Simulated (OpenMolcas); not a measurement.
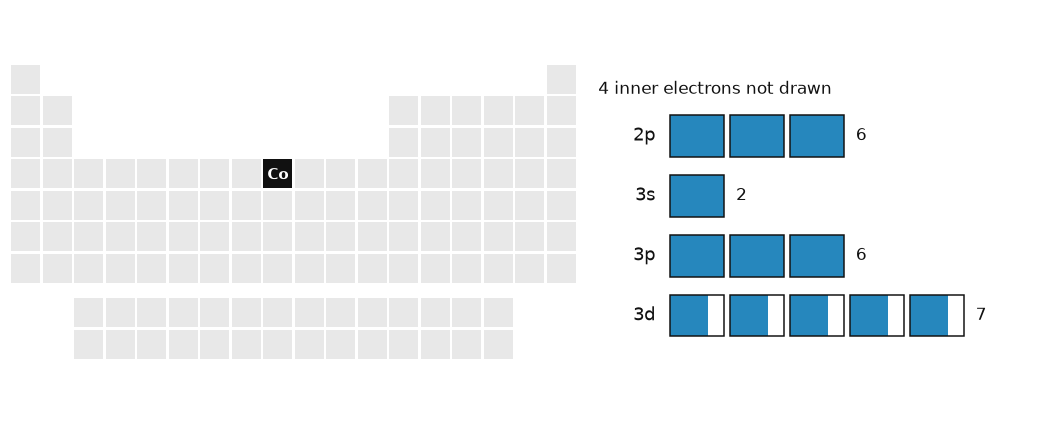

Left, the place of cobalt in the periodic table; right, the outer shells of the leading configuration of the lowest level: a box for each of the 2l + 1 orbitals, shaded by the share of the shell that is filled, with the electron count at the right.

## Multiconfigurational calculation: Co²⁺ (part 1 of 2)

System: Co²⁺, among 6 point charges of −2 e at 1.59 Å, octahedron (Oh), whose field is part of the energies.
Method: state-averaged CASSCF, active space 7 electrons in the shell 3d, basis ANO-RCC-VDZP, DKH2 scalar Hamiltonian, spin-orbit coupling by RASSI with atomic mean-field integrals (OpenMolcas).

Input file:
```
&GATEWAY
Coord
1

Co 0.0 0.0 0.0
Basis=ANO-RCC-VDZP
Group=XYZ
NoMove
AngMom=0.0 0.0 0.0
AMFI
XField
3 Angstrom 0
1.590000 0.000000 0.000000 -2.000000
0.000000 1.590000 0.000000 -2.000000
0.000000 0.000000 1.590000 -2.000000
&SEWARD
&RASSCF
FileOrb=start.orb
Symmetry=1
Spin=4
nActEl=7 0 0
Inactive=3 6
Ras2=5 0
CIRoot=10 10 1
SDav=10
CIMx=300
Iter=120 100
PrWF=0.3
OrbListing=Nothing
MaxOrb=0
SupSym
1
10 4 5 6 7 8 11 12 13 14 15
0
>>> COPY $Project.JobIph JOB001
&RASSCF
FileOrb=start.orb
Symmetry=1
Spin=2
nActEl=7 0 0
Inactive=3 6
Ras2=5 0
CIRoot=40 40 1
SDav=40
CIMx=300
Iter=120 100
PrWF=0.3
OrbListing=Nothing
MaxOrb=0
SupSym
1
10 4 5 6 7 8 11 12 13 14 15
0
>>> COPY $Project.JobIph JOB002
&RASSI
NrOfJobIphs=2 10 40
1 2 3 4 5 6 7 8 9 10
1 2 3 4 5 6 7 8 9 10 11 12 13 14 15 16 17 18 19 20 21 22 23 24 25 26 27
28 29 30 31 32 33 34 35 36 37 38 39 40
IphNames
JOB001
JOB002
EJob
SpinOrbit
DIPRint=1.0
SOCoupling=1000.0
Subsets=2
Property=9
'ANGMOM' 1 'ANGMOM' 2 'ANGMOM' 3 'MLTPL  1' 1 'MLTPL  1' 2 'MLTPL  1' 3
'AMFI' 1 'AMFI' 2 'AMFI' 3
SOProperty=3
'ANGMOM' 1 'ANGMOM' 2 'ANGMOM' 3
```

The file start.orb holds starting orbitals from an earlier step. A driver script formed the levels outside the program, from RASSI's spin-orbit matrix and the active-space energies, averaged over the components of each term or state.

Run as:
```bash
OMP_NUM_THREADS=1 MOLCAS_MEM=1689 MOLCAS_PROJECT=a pymolcas a.inp > a.log  # once for each step of the input, in one work folder
```

The program's output (extracts):
```
--- SEWARD ---
Basis set label: CO.ANO-RCC...5S4P2D1F.

      Electronic valence basis set:
      ------------------
      Associated Effective Charge  27.000000 au
      Associated Actual Charge     27.000000 au
      Nuclear Model: Point charge

      Shell  nPrim  nBasis  Cartesian Spherical Contaminant
         s      21       5        X
         p      15       4        X
         d      10       2                 X
         f       6       1                 X
                  Relativistic Douglas-Kroll-Hess integrals:
                    - DKH order of Hamiltonian: 2
                    - DKH order of Properties : 0
                  Atomic mean-field integrals
--- RASSCF ---
Wave function specifications:
      -----------------------------

      Number of closed shell electrons          18
      Number of electrons in active shells       7
      Max number of holes in RAS1 space          0
      Max nr of electrons in RAS3 space          0
      Number of inactive orbitals                9
      Number of active orbitals                  5
      Number of secondary orbitals              20
      Spin quantum number                      1.5
      State symmetry                             1
Orbital specifications:
      -----------------------

      Symmetry species                           1   2
                                                ag  au
      Frozen orbitals                            0   0
      Inactive orbitals                          3   6
      Active orbitals                            5   0
      RAS1 orbitals                              0   0
      RAS2 orbitals                              5   0
      RAS3 orbitals                              0   0
      Secondary orbitals                         7  13
      Deleted orbitals                           0   0
      Number of basis functions                 15  19
      Number of CSFs                            10
      Number of root(s) required                10
      Iter CI   SX   CI       RASSCF       Energy    max ROT     max BLB   max BLB  Level Ln srch  Step   QN
          iter iter root      energy       change     param      element    value   shift minimum  type update
 Nr of preliminary CI iterations:   1
      Total energies have been shifted. Add                -1000.00 au
        1   1    6    0  -398.97849125    0.00E+00  -1.07E-01*   6  13 1  2.57E-01*  0.00   0.00    SX    NO
        2   1    7    0  -398.99950525   -2.10E-02*  8.27E-02    4  10 2  1.92E-01*  0.00   0.00    SX    NO
        3   1    6    0  -398.99752735    1.98E-03* -7.20E-02    6  12 2 -1.95E-01*  0.00   0.00    SX    NO
        4   1    7    0  -399.00008119   -2.55E-03*  7.60E-02    5  11 2  1.93E-01*  0.00   0.00    SX    NO
        5   1    6    0  -398.99647946    3.60E-03* -2.43E-02    6  12 2 -1.98E-01*  0.00   0.49    LS   YES
        6   1    6    0  -399.02670524   -3.02E-02* -2.60E-02    6  12 2 -7.14E-02*  0.00   1.59    SX   YES
        7   1    6    0  -399.02832712   -1.62E-03*  2.24E-02    5  11 2  6.11E-02*  0.00   0.55    SX   YES
        8   1    6    0  -399.02902873   -7.02E-04* -1.97E-02    5  11 2 -5.27E-02*  0.00   0.53    SX   YES
        9   1    6    0  -399.02958243   -5.54E-04*  1.78E-02    5  11 2  4.72E-02*  0.00   0.53    SX   YES
       10   1    6    0  -399.02986850   -2.86E-04* -1.64E-02    5  11 2 -4.32E-02*  0.00   0.52    SX   YES
        ...
       36   1    6    0  -399.03107627    3.17E-08* -6.36E-03    5  11 2 -2.29E-02*  0.00   0.50    SX   YES
       37   1    5    0  -399.03146642   -3.90E-04*  1.85E-03    5  11 2  9.44E-03*  0.00   0.71    QN   YES
       38   1    4    0  -399.03154499   -7.86E-05*  2.70E-06    4  10 2  3.21E-05   0.00   1.00    QN   YES
       39   1    3    0  -399.03154499   -3.76E-10  -5.67E-07    5  11 2  4.17E-06   0.00   1.18    QN   YES
      Convergence after 39 iterations
       40   1    3    0  -399.03154499   -8.19E-12  -5.67E-07    3   9 1 -6.78E-08   0.00   1.18    QN   YES
      Natural orbitals and occupation numbers for root  1
      sym 1:   1.936342   1.063658   1.000000   1.936342   1.063658
      Natural orbitals and occupation numbers for root  2
      sym 1:   1.936481   1.936481   1.063519   1.063519   1.000000
      Natural orbitals and occupation numbers for root  3
      sym 1:   1.065834   1.934166   1.000000   1.934166   1.065834
::    RASSCF root number  1 Total energy:  -1399.09907809
::    RASSCF root number  2 Total energy:  -1399.09907809
::    RASSCF root number  3 Total energy:  -1399.09907809
::    RASSCF root number  4 Total energy:  -1399.04427465
::    RASSCF root number  5 Total energy:  -1399.04427465
::    RASSCF root number  6 Total energy:  -1399.04427465
::    RASSCF root number  7 Total energy:  -1398.97826469
::    RASSCF root number  8 Total energy:  -1398.96904235
::    RASSCF root number  9 Total energy:  -1398.96904235
::    RASSCF root number 10 Total energy:  -1398.96904235
--- RASSCF ---
Wave function specifications:
      -----------------------------

      Number of closed shell electrons          18
      Number of electrons in active shells       7
      Max number of holes in RAS1 space          0
      Max nr of electrons in RAS3 space          0
      Number of inactive orbitals                9
      Number of active orbitals                  5
      Number of secondary orbitals              20
      Spin quantum number                      0.5
      State symmetry                             1
Orbital specifications:
      -----------------------

      Symmetry species                           1   2
                                                ag  au
      Frozen orbitals                            0   0
      Inactive orbitals                          3   6
      Active orbitals                            5   0
      RAS1 orbitals                              0   0
      RAS2 orbitals                              5   0
      RAS3 orbitals                              0   0
      Secondary orbitals                         7  13
      Deleted orbitals                           0   0
      Number of basis functions                 15  19
      Number of CSFs                            40
      Number of root(s) required                40
      Iter CI   SX   CI       RASSCF       Energy    max ROT     max BLB   max BLB  Level Ln srch  Step   QN
          iter iter root      energy       change     param      element    value   shift minimum  type update
 Nr of preliminary CI iterations:   1
      Total energies have been shifted. Add                -1000.00 au
        1   1    4    0  -398.91194145    0.00E+00   6.39E-03    8  15 1 -1.43E-02*  0.00   0.00    SX    NO
        2   1    6    0  -398.91204433   -1.03E-04*  5.06E-03    6  12 2 -1.96E-02*  0.00   0.00    SX    NO
        3   1    6    0  -398.91200491    3.94E-05*  5.53E-03    6  12 2  1.82E-02*  0.00   0.00    SX    NO
        4   1    6    0  -398.91194846    5.65E-05* -5.99E-03    6  12 2 -2.02E-02*  0.00   0.00    SX    NO
        5   1    6    0  -398.91188944    5.90E-05*  4.42E-03    6  12 2  2.18E-02*  0.00   0.48    SX   YES
        6   1    6    0  -398.91223866   -3.49E-04*  1.30E-03    6  12 2 -9.15E-03*  0.00   0.70    QN   YES
        7   1    4    0  -398.91231454   -7.59E-05* -1.92E-05    6  12 2 -1.04E-04*  0.00   1.01    QN   YES
        8   1    3    0  -398.91231456   -1.40E-08* -2.60E-07    6  12 2  3.15E-06   0.00   1.00    QN   YES
        9   1    2    0  -398.91231456   -5.68E-12   5.54E-08    5  10 2  4.92E-07   0.00   1.09    QN   YES
      Convergence after  9 iterations
       10   1    2    0  -398.91231456   -2.27E-13   5.54E-08    5   7 2  2.53E-08   0.00   1.09    QN   YES
      Natural orbitals and occupation numbers for root  1
      sym 1:   0.109636   1.950584   1.006121   1.978385   1.955274
      Natural orbitals and occupation numbers for root  2
      sym 1:   0.109636   1.972245   1.006121   1.944444   1.967555
      Natural orbitals and occupation numbers for root  3
      sym 1:   1.006331   1.961566   1.056011   1.943767   1.032325
::    RASSCF root number  1 Total energy:  -1399.04567788
::    RASSCF root number  2 Total energy:  -1399.04567788
::    RASSCF root number  3 Total energy:  -1399.00728896
::    RASSCF root number  4 Total energy:  -1399.00728896
::    RASSCF root number  5 Total energy:  -1399.00728896
::    RASSCF root number  6 Total energy:  -1398.99975727
::    RASSCF root number  7 Total energy:  -1398.99975727
::    RASSCF root number  8 Total energy:  -1398.99975727
::    RASSCF root number  9 Total energy:  -1398.97390084
::    RASSCF root number 10 Total energy:  -1398.97390084
::    RASSCF root number 11 Total energy:  -1398.97390084
::    RASSCF root number 12 Total energy:  -1398.96543980
::    RASSCF root number 13 Total energy:  -1398.94692368
::    RASSCF root number 14 Total energy:  -1398.94692368
::    RASSCF root number 15 Total energy:  -1398.94692368
::    RASSCF root number 16 Total energy:  -1398.94367997
::    RASSCF root number 17 Total energy:  -1398.94367997
::    RASSCF root number 18 Total energy:  -1398.94367997
::    RASSCF root number 19 Total energy:  -1398.93419554
::    RASSCF root number 20 Total energy:  -1398.93419554
::    RASSCF root number 21 Total energy:  -1398.91120932
::    RASSCF root number 22 Total energy:  -1398.91120932
::    RASSCF root number 23 Total energy:  -1398.91120932
::    RASSCF root number 24 Total energy:  -1398.90100614
::    RASSCF root number 25 Total energy:  -1398.90100614
::    RASSCF root number 26 Total energy:  -1398.90100614
::    RASSCF root number 27 Total energy:  -1398.89402098
::    RASSCF root number 28 Total energy:  -1398.89402098
::    RASSCF root number 29 Total energy:  -1398.86928544
::    RASSCF root number 30 Total energy:  -1398.86928544
```

(Continued in part 2.) Outcome of the run: converged.

Time and hardware: the OpenMolcas run behind this took 12 s on one thread of Arm Neoverse V1. The host was shared with other jobs.
